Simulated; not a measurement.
# Si on the Zn site in ZnO: how the atoms around it move

Si on the Zn site in ZnO, a crystal with space group P6₃mc: neutral, in a supercell of 72 atoms. The atoms were relaxed with r²SCAN.

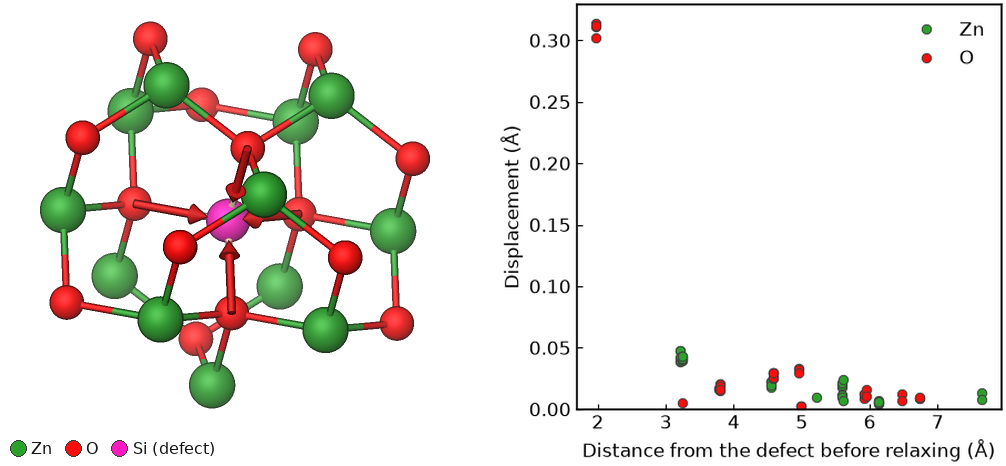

Left: the surroundings of the defect before relaxing, with arrows 5 times as long as the displacements. Right: how far each other atom moves.

The nearest neighbours of the Si atom are four O. Their distance from it shrinks from 1.97 to 1.66 Å on average. The largest displacement of another atom is 0.31 Å; beyond 4.9 Å, half the shortest distance between a defect and its periodic image, no atom moves by more than 0.04 Å.

Run time: 5.2 min on 4 threads of Arm Neoverse V1, shared host (relaxation of atoms, r2SCAN, Zn35SiO36, 72 atoms, k-mesh 1×1×1, cutoff 500 eV).
